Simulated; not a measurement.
# Cs₂CuF₄: which moments are parallel?

Cs₂CuF₄, tetragonal, space group I4/mmm (No. 139). Collinear spins, PBEsol+U. Arrows show the moments; their direction in space is only a way to draw them. Other atoms are drawn small. Thin lines mark a cell that repeats in the calculation.

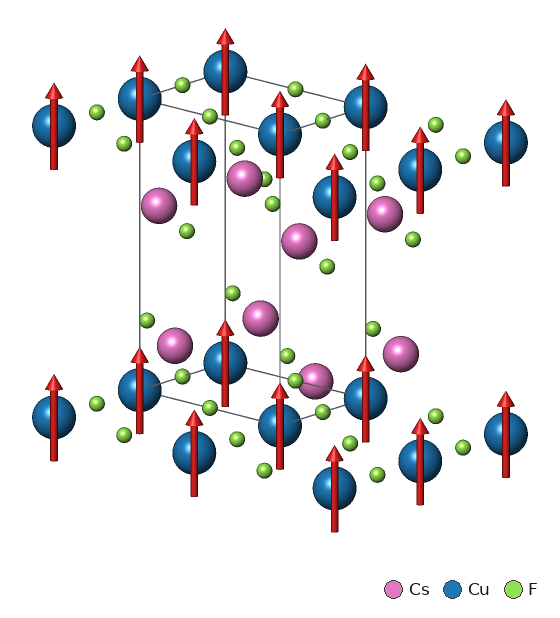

The Cu atoms carry 0.77 μB each, as the program attributes them to the atoms. The cell that ran holds one such atom, so the moments of all Cu atoms are parallel by construction. One run doesn't tell whether another order has a lower energy.

Run time: 29 s on 4 threads of Arm Neoverse V1, shared host (SCF, PBEsol+U, spin-polarised, Cs2CuF4, 7 atoms, k-mesh 10×10×10, cutoff 420 eV).
